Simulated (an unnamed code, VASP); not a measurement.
## Cross-check of LiCl between VASP and the unnamed code

Aim: how closely do two programs agree when they are given the same cell, functional and k mesh? The cell comes out of the VASP series on this material, whose earlier steps may have relaxed, scaled or displaced it; both programs get it as it stands.

Method: plane waves, with VASP 6.6.1 beside it; single point at PBE, band structure at PBE and dielectric response at PBE, in the unnamed code.

### 1. The structure

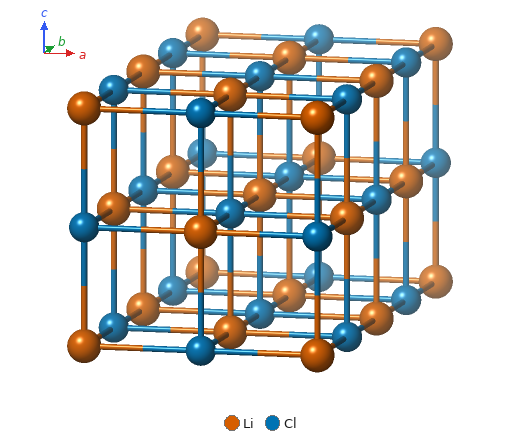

The starting structure, seen slightly off an axis (lithium orange, chlorine blue). 1×2×1 cells are drawn. This picture shows the conventional cell, with its axes. Some periodic images of atoms are drawn too.

As a file:

```xyz
2
Lattice="0.0000 2.5720 2.5720 2.5720 0.0000 2.5720 2.5720 2.5720 0.0000" Properties=species:S:1:pos:R:3 pbc="T T T"
Li    0.0000    0.0000    0.0000
Cl    2.5720    2.5720    2.5720
```

### 2. VASP: single point, PBE

A single point gives forces, pressure and levels at one fixed geometry, so differences don't come from the geometry; what else differs is listed under the comparison.

Lines of VASP's logs that name or quote its potential files are left out.

Input file INCAR:

```
SYSTEM = LiCl
PREC = Accurate
ENCUT = 650
EDIFF = 1E-06
NELM = 100
ISMEAR = 0
SIGMA = 0.05
LREAL = .FALSE.
ALGO = Normal
GGA = PE
NBANDS = 11
LORBIT = 11
LWAVE = .FALSE.
LCHARG = .TRUE.
ISIF = 2
LELF = .TRUE.
LVHAR = .TRUE.
```

Input file POSCAR:

```
LiCl
1.0
    0.0000000000      2.5720326364      2.5720326364
    2.5720326364      0.0000000000      2.5720326364
    2.5720326364      2.5720326364      0.0000000000
Li Cl
1 1
Direct
    0.0000000000      0.0000000000      0.0000000000
    0.5000000000      0.5000000000      0.5000000000
```

Input file KPOINTS:

```
Automatic mesh
0
Gamma
8 8 8
0 0 0
```

Potentials, in the order of the species: Li_sv and Cl (PBE family, release 64).

Command:

```
mpirun -np 2 vasp_std
```

Numbers of over 12 decimals in the logs are rounded to 6 here.

Output:

```text
[banner, memory and clock lines left out]
running    2 mpi-ranks, on    1 nodes
 distrk:  each k-point on    2 cores,    1 groups
 distr:  one band on    1 cores,    2 groups

 POSCAR found type information on POSCAR LiCl
 POSCAR found :  2 types and       2 ions
 LDA part: xc-table for (Slater+PW92), standard interpolation
|                                                                             |
|           W    W    AA    RRRRR   N    N  II  N    N   GGGG   !!!           |
|           W    W   A  A   R    R  NN   N  II  NN   N  G    G  !!!           |
|           W    W  A    A  R    R  N N  N  II  N N  N  G       !!!           |
|           W WW W  AAAAAA  RRRRR   N  N N  II  N  N N  G  GGG   !            |
|           WW  WW  A    A  R   R   N   NN  II  N   NN  G    G                |
|           W    W  A    A  R    R  N    N  II  N    N   GGGG   !!!           |
|                                                                             |
|     The number of bands has been changed from the values supplied in        |
|     The orbitals not found in the WAVECAR file will be initialized with     |
|     random numbers, which is usually adequate. For correlated               |
|     calculations, however, you should redo the groundstate calculation.     |
|     I found NBANDS = 11. Now, NBANDS = 12.                                  |
|                                                                             |

 POSCAR, INCAR and KPOINTS ok, starting setup
 FFT: planning ... GRIDC
 FFT: planning ... GRID_SOFT
 FFT: planning ... GRID
 WAVECAR not read
 entering main loop
       N       E                     dE             d eps       ncg     rms          rms(c)
DAV:   1     0.425617471485E+02    0.42562E+02   -0.46784E+03   696   0.898E+02
DAV:   2    -0.471810717900E+01   -0.47280E+02   -0.44993E+02   876   0.151E+02
DAV:   3    -0.738500802328E+01   -0.26669E+01   -0.26572E+01   928   0.371E+01
DAV:   4    -0.744925567822E+01   -0.64248E-01   -0.64231E-01   900   0.586E+00
DAV:   5    -0.745061308497E+01   -0.13574E-02   -0.13574E-02   948   0.751E-01    0.238E+00
DAV:   6    -0.737979530801E+01    0.70818E-01   -0.15431E-01   872   0.182E+00    0.169E+00
DAV:   7    -0.738105609791E+01   -0.12608E-02   -0.48966E-02  1052   0.118E+00    0.922E-01
DAV:   8    -0.738519818893E+01   -0.41421E-02   -0.66438E-03   812   0.578E-01    0.160E-01
DAV:   9    -0.738515858745E+01    0.39601E-04   -0.19041E-04   868   0.993E-02    0.570E-02
DAV:  10    -0.738522046365E+01   -0.61876E-04   -0.11912E-04   804   0.724E-02    0.505E-02
DAV:  11    -0.738522035782E+01    0.10583E-06   -0.13639E-05   876   0.225E-02    0.183E-03
DAV:  12    -0.738522073545E+01   -0.37763E-06   -0.52772E-07   760   0.531E-03
   1 F= -.73852207E+01 E0= -.73852207E+01  d E =-.648640E-22
```

Parts of OUTCAR (step 2):

```text
ion  position               nearest neighbor table
   1  0.000  0.000  0.000-   2 2.57   2 2.57   2 2.57   2 2.57   2 2.57   2 2.57
   2  0.500  0.500  0.500-   1 2.57   1 2.57   1 2.57   1 2.57   1 2.57   1 2.57

  LATTYP: Found a face centered cubic cell.
 ALAT       =     5.1440652728

 Subroutine GETGRP returns: Found 48 space group operations
 (whereof 48 operations were pure point group operations)

The static configuration has the point symmetry O_h .

 Found     29 irreducible k-points:

   k-points           NKPTS =     29   k-points in BZ     NKDIM =     29   number of bands    NBANDS=     12

   dimension x,y,z NGX =    30 NGY =   30 NGZ =   30
   dimension x,y,z NGXF=    60 NGYF=   60 NGZF=   60

   ENCUT  =  650.0 eV  47.77 Ry    6.91 a.u.   7.56  7.56  7.56*2*pi/ulx,y,z

   NELECT =      10.0000    total number of electrons

 k-points in reciprocal lattice and weights: Automatic mesh
   0.00000000  0.00000000  0.00000000       0.002
   0.12500000  0.00000000  0.00000000       0.016
   0.25000000  0.00000000  0.00000000       0.016
   0.37500000  0.00000000  0.00000000       0.016
   0.50000000  0.00000000  0.00000000       0.008
   0.12500000  0.12500000  0.00000000       0.012
   0.25000000  0.12500000  0.00000000       0.047
   0.37500000  0.12500000  0.00000000       0.047
   0.50000000  0.12500000  0.00000000       0.047
[...]
-0.37500000  0.50000000  0.12500000       0.023
  -0.25000000  0.50000000  0.25000000       0.012

 average (electrostatic) potential at core
       1 -62.0977       2 -92.6599

 E-fermi :   0.8420

 k-point     1 :       0.0000    0.0000    0.0000
  band No.  band energies     occupation
      1     -43.0177      2.00000
      2     -12.8513      2.00000
      3       0.5155      2.00000
      4       0.5155      2.00000
      5       0.5155      2.00000
      6       6.8065      0.00000
      7      12.4472      0.00000
      8      12.4472      0.00000
      9      12.4472      0.00000
     10      14.9938      0.00000
    ...

 k-point     2 :       0.1250    0.0000    0.0000
  band No.  band energies     occupation
      1     -43.0174      2.00000
      2     -12.7772      2.00000
      3      -0.0040      2.00000
      4       0.4751      2.00000
      5       0.4751      2.00000
      6       7.2661      0.00000
      7      11.6588      0.00000
      8      12.3406      0.00000
      9      12.3406      0.00000
     10      13.5948      0.00000
    ...

 k-point     3 :       0.2500    0.0000    0.0000
  band No.  band energies     occupation
      1     -43.0166      2.00000
      2     -12.5884      2.00000
      3      -1.0447      2.00000
      4       0.3828      2.00000
      5       0.3828      2.00000
      6       7.7083      0.00000
      7      11.1980      0.00000
      8      11.1980      0.00000
      9      11.4620      0.00000
     10      14.4471      0.00000
    ...

  Total        0.0043253      0.0043253      0.0043253     -0.0000000      0.0000000     -0.0000000
  in kB        0.2036438      0.2036438      0.2036438     -0.0000000      0.0000000     -0.0000000
  external PRESSURE =       0.2036438 kB  Pullay stress =       0.0000000 kB

  energy-cutoff  :      650.00
  volume of cell :       34.03
      direct lattice vectors                 reciprocal lattice vectors
     0.000000000  2.572032636  2.572032636    -0.194398777  0.194398777  0.194398777
     2.572032636  0.000000000  2.572032636     0.194398777 -0.194398777  0.194398777
     2.572032636  2.572032636  0.000000000     0.194398777  0.194398777 -0.194398777

 POSITION                                       TOTAL-FORCE (eV/Angst)
 -----------------------------------------------------------------------------------
      0.00000      0.00000      0.00000        -0.000000     -0.000000      0.000000
      2.57203      2.57203      2.57203         0.000000      0.000000     -0.000000
 -----------------------------------------------------------------------------------
    total drift:                               -0.000000     -0.000000      0.000000

  FREE ENERGIE OF THE ION-ELECTRON SYSTEM (eV)
  ---------------------------------------------------
  free  energy   TOTEN  =        -7.3852207354 eV

  energy  without entropy=       -7.3852207354  energy(sigma->0) =       -7.38522074

 total charge
# of ion       s       p       d       tot
------------------------------------------
    1        2.006   0.033   0.000   2.039
    2        1.589   3.590   0.000   5.179
--------------------------------------------------
tot          3.595   3.623   0.000   7.219

[... 3 further parts left out ...]
```

The run ends at a pressure of 0.02 GPa.

### 3. The unnamed code: single point, PBE

The unnamed code runs on its default PAW (the set named soft_2) files.

The same cell, functional, mesh and smearing now go to the unnamed code, which takes its cutoff from its data sets.

Input file input.yaml:

```yaml
crystal:
  lattice:
    - [0.0, 2.5720326364, 2.5720326364]
    - [2.5720326364, 0.0, 2.5720326364]
    - [2.5720326364, 2.5720326364, 0.0]
  atoms:
    - { symbol: Li, position: [0.0, 0.0, 0.0] }
    - { symbol: Cl, position: [0.5, 0.5, 0.5] }
hamiltonian:
  xc: pbe
  pseudopotentials: { kind: paw }
kpoints:
  mp_grid: { grid: [8, 8, 8] }
scf:
  occupations: { method: gaussian, width: 0.05 }
  n_extra_bands: 4
output:
  forces: true
  stress: true
  eigenvalues: true
  write_density: true
  write_potential: true
  elf: true
  volumetric_format: npy
```

Command:

```
dft run input.yaml --threads 2 --pin off --max-ram 4608MiB --backend cpu --events-out ev --progress --plain --runs-dir out
```

Output:

```text
scf.n_extra_bands = 4 over 5 filled bands (N_el = 10.0): the run solves 9 bands
Engine: dft, aarch64-unknown-linux-gnu
Pseudopotentials: kind: paw
Pseudopotential: Li, paw, valence charge 3, recommended cutoff 420 eV (normal), Li.paw
Pseudopotential: Cl, paw, valence charge 7, recommended cutoff 420 eV (normal), Cl.paw
Functional definition: PBE
  parameter kappa = 0.804
  parameter beta = 0.066725
  exchange = pbe_x(kappa = kappa, mu = beta*pi^2/3)
  correlation = pbe_c(beta = beta)
Crystal: 2 atoms, lattice volume = 34.030 Å³
Basis set: ecut = 420 eV, 645 PW (Γ), exchange–correlation on 50×50×50 points (8 copies of the dense FFT grid, shifted against one another)
Bands: 9, of which v1, the nominal top of the filled ones, is band 5 counted from 1 (4 counted from 0)
Symmetry: 48 space group operations
Space group: Fm-3m (ITA 225), of the structure as read, at distance tolerance 3.2e-5 Å
k-points: 29 of 512
Non-local potential: Li, projectors of the file, l = 0: 3, l = 1: 2, l = 2: 1
Non-local potential: Cl, projectors of the file, l = 0: 2, l = 1: 2, l = 2: 2
PAW form: soft (Blöchl's): semilocal exchange-correlation on the pseudo side does not see the compensation charge
PAW one-centre angular grid: Li, 110 points (default); XC on 64 Gauss nodes
PAW one-centre angular grid: Cl, 110 points (default); XC on 64 Gauss nodes
Initial density: superposition of atomic densities (neutral atoms: chi_scale 0, normalization atom), corrected by the library's trained network
Initial wavefunctions: pseudopotential atomic-orbital guess
Functional: x = pbe(κ = 0.804, μ = 0.219515), c = pbe(β = 0.066725)
SCF iter   1: F=—  HF=-1287.833965 eV  |F-HF|=—  |Δ(HF+E_count)|=         —  Δρ=2.17e-4  dr2=1.58e-5  ethr=1.77e-3  ⟨swp⟩=6.6  Hψ=1847  notcnv=0
preconditioner: auto → none  [insulator: Δε(μ)=6.284 eV  Ē_g=14.079 eV  σ=0.050 eV  W_gap=1.00  n_scr=8 (ndim 8)  ℏωp=18.0 eV  f_vac=0.000  D(μ)=0.00/eV (n_scr^D=0)  ε∞_Penn≈2.6]
SCF iter   2: F=—  HF=-1287.833866 eV  |F-HF|=—  |Δ(HF+E_count)|=   9.93e-5  Δρ=1.17e-4  dr2=4.66e-6  ethr=1.58e-7  ⟨swp⟩=2.7  Hψ=674  notcnv=0
SCF iter   3: F=—  HF=-1287.833851 eV  |F-HF|=—  |Δ(HF+E_count)|=   1.50e-5  Δρ=5.77e-5  dr2=1.37e-6  ethr=4.66e-8  ⟨swp⟩=2.0  Hψ=377  notcnv=0
iter 4 did not close the SCF: its close was put off for the readings that it lacked (scf_convergence_deferred on its scf_iter line)
SCF iter   4: F=-1287.833850 eV  HF=-1287.833850 eV  |F-HF|=6.51e-9  |Δ(HF+E_count)|=   4.95e-7  Δρ=1.38e-5  dr2=4.88e-8  ethr=1.37e-8  ⟨swp⟩=2.3  Hψ=349  notcnv=0
iter 5 did not close the SCF: its close was put off for the readings that it lacked (scf_convergence_deferred on its scf_iter line)
SCF iter   5: F=-1287.833850 eV  HF=-1287.833850 eV  |F-HF|=3.51e-10  |Δ(HF+E_count)|=   1.56e-8  Δρ=1.21e-6  dr2=5.82e-10  ethr=4.88e-10  ⟨swp⟩=2.1  Hψ=365  notcnv=0
SCF iter   6: F=-1287.833850 eV  HF=-1287.833850 eV  |F-HF|=9.09e-13  |Δ(HF+E_count)|=  1.23e-10  Δρ=1.42e-7  dr2=6.43e-12  ethr=5.82e-12  ⟨swp⟩=4.0  Hψ=1138  notcnv=0
SCF 1 converged in 6 iterations: F = -1287.833850 eV  dr2 = 6.43e-12
  greatest PAW one-centre occupation: 1.000 electrons in one spin orbital (limit 2), on the Li atom at site 0 (counted from 0), in its partial waves of l = 0
SCF converged after 6 iterations
Free energy (F): -1287.833850 eV
Harris-Foulkes:  -1287.833850 eV  (|F-HF|=9.09e-13)
Internal energy: -1287.833850 eV  (E = F + TS)
E sigma→0 (E₀):  -1287.833850 eV
Fermi energy:    4.772145 eV
--- Per-component energies (eV) ---
  E_band       = -103.861231
  E_kinetic    = 183.657565
  E_local      = -326.714624  (includes V_loc(G=0)·N_el)
  E_nonlocal   = -4.748598
  E_hartree    = 95.283319
  E_xc         = -118.634767
  E_vxc        = -136.879413  (∫ρ·V_xc dr)
  E_paw        = -680.422958  (= ΣΔE_a)
  E_vpaw       = -9.742853  (= ΣTr[D̂ρ^β])
  E_aug_tail   = 0.000081  (compensation charges beyond the density's cutoff)
  E_ewald      = -436.253869
  E_smearing   = -0.000000  (= −TS)
  E_closure    = -0.000000  (closes the sum)
  Σ components = -1287.833850   (vs F -1287.833850, Δ=0.00e0)
--- Forces (eV/Å), atoms counted from 1 ---
  atom   1  Li    -0.00000000     0.00000000    -0.00000000
  atom   2  Cl     0.00000000    -0.00000000     0.00000000
  max |Σ_I F_I| component: 1.24e-29 eV/Å
--- Stress (GPa, compression-positive) ---
        0.118519      -0.000000      -0.000000
       -0.000000       0.118519      -0.000000
       -0.000000       0.000000       0.118519
  P = ⅓ Tr σ = 0.1185 GPa (1.185 kbar)
--- Band table (eV; the first three rows and the last of 29) ---
  k-point 0: bands = ["-41.8877", "-11.7358", "1.6320", "1.6320", "1.6320", "7.9118", "13.4172", "13.4172", "13.4172"]
  k-point 1: bands = ["-41.8873", "-11.6616", "1.1117", "1.5916", "1.5916", "8.3735", "12.6793", "13.3364", "13.3364"]
  k-point 2: bands = ["-41.8864", "-11.4728", "0.0702", "1.4993", "1.4993", "8.8130", "12.2322", "12.2322", "12.5220"]
  k-point 28: bands = ["-41.8843", "-10.9476", "-0.4561", "-0.4561", "0.5859", "11.0827", "11.7116", "11.9914", "11.9914"]
```

Wall time 1.1 s (2 threads of Arm Neoverse N1, shared host); peak memory 0.27 GiB; 1.6 s of CPU time.

The run ends at a pressure of 0.12 GPa.

### 4. Comparison

Known differences besides the PAW data sets themselves: the cutoff is 420 eV in the unnamed code and 650 eV in VASP; VASP leaves aspherical gradient terms in its spheres out (LASPH is not set), the unnamed code keeps them. Total energies have different zeros and are not compared.

The two programs side by side:

| quantity | unnamed code | VASP | difference |
| --- | --- | --- | --- |
| pressure (GPa) | 0.12 | 0.02 | +0.10 |
| gap on the k mesh (eV) | 6.280 | 6.291 | -0.011 |

### 5. What moves the difference

An all-electron run, which needs no data sets, serves as referee.

| run | difference in gap on the k mesh (eV) |
| --- | --- |
| as above | -0.011 |
| unnamed code's all-electron LAPW method | -0.014 |

The further unnamed-code run took 2.7 s on 2 threads of Arm Neoverse N1, shared host.

### 6. The unnamed code: band structure, PBE

The same path points are solved in both programs, so levels can be compared one by one.

The cell comes out of the VASP series on this material, whose earlier steps may have relaxed, scaled or displaced it; both programs get it as it stands.

input.yaml, the sections that differ from step 3:

```yaml
kpoints:
  mp_grid: { grid: [8, 8, 8] }
  band_path:
    path:
      - [0.0, 0.0, 0.0]
      - [0.16667, 0.0, 0.16667]
      - [0.33333, 0.0, 0.33333]
      - [0.5, 0.0, 0.5]
      - [0.5, 0.08333, 0.58333]
      - [0.5, 0.18333, 0.68333]
      - [0.5, 0.25, 0.75]
      - [0.45, 0.3, 0.75]
      - [0.40833, 0.34167, 0.75]
      - [0.35, 0.35, 0.7]
      - [0.225, 0.225, 0.45]
      - [0.075, 0.075, 0.15]
      - [0.03333, 0.03333, 0.03333]
      - [0.23333, 0.23333, 0.23333]
      - [0.4, 0.4, 0.4]
      - [0.51667, 0.46667, 0.51667]
      - [0.55833, 0.38333, 0.55833]
      - [0.60833, 0.28333, 0.60833]
      - [0.60833, 0.25, 0.64167]
      - [0.55833, 0.25, 0.69167]
      - [0.51667, 0.25, 0.73333]
      - [0.5, 0.3, 0.7]
      - [0.5, 0.38333, 0.61667]
      - [0.5, 0.48333, 0.51667]
      - [0.475, 0.475, 0.55]
      - [0.425, 0.425, 0.65]
      - [0.38333, 0.38333, 0.73333]
      - [0.59167, 0.18333, 0.59167]
      - [0.55, 0.1, 0.55]
      - [0.5, 0.0, 0.5]
    npoints: 1
scf:
  occupations: { method: gaussian, width: 0.05 }
  n_extra_bands: 7
# crystal, hamiltonian, output: as in step 3
```

Output:

```text
[...]
Crystal: 2 atoms, lattice volume = 34.030 Å³
Basis set: ecut = 420 eV, 645 PW (Γ), exchange–correlation on 50×50×50 points (8 copies of the dense FFT grid, shifted against one another)
Bands: 12, of which v1, the nominal top of the filled ones, is band 5 counted from 1 (4 counted from 0)
Symmetry: 48 space group operations
[...]
k-points: 29 of 512
[...]
k-point 0: bands = [... 1 lower, -11.7359, 1.6319, 1.6319, 1.6319, 7.9118, 13.4171, 13.4171, 13.4171, ... 3 higher]
  k-point 1: bands = [... 1 lower, -11.6617, 1.1116, 1.5915, 1.5915, 8.3735, 12.6792, 13.3364, 13.3364, ... 3 higher]
  k-point 2: bands = [... 1 lower, -11.4730, 0.0701, 1.4991, 1.4991, 8.8130, 12.2321, 12.2321, 12.5220, ... 3 higher]
  k-point 28: bands = [... 1 lower, -10.9477, -0.4562, -0.4562, 0.5857, 11.0826, 11.7115, 11.9913, 11.9913, ... 3 higher]
[key lines of the parts left out:]
SCF converged after 6 iterations
Free energy (F): -1287.833850 eV
Fermi energy:    4.772049 eV
P = ⅓ Tr σ = 0.1184 GPa (1.184 kbar)
```

The job ended after 1.4 s (2 threads; peak memory 0.27 GiB; 2.1 s of CPU time).

(Part 1 of 2 ends here.)

[Lines on the potential files, build, host, timing and source positions are cut from VASP's logs without a mark.]

[Logs are printed without paths, hosts, clocks, repeated set-up lines and the standing remarks that a program may print on its own settings, such as how far it seeks lower states.]

[Hosts, paths, dates, database ids (printed as entryN), source tags and the programs' standing remarks are cut or masked in the printed files.]
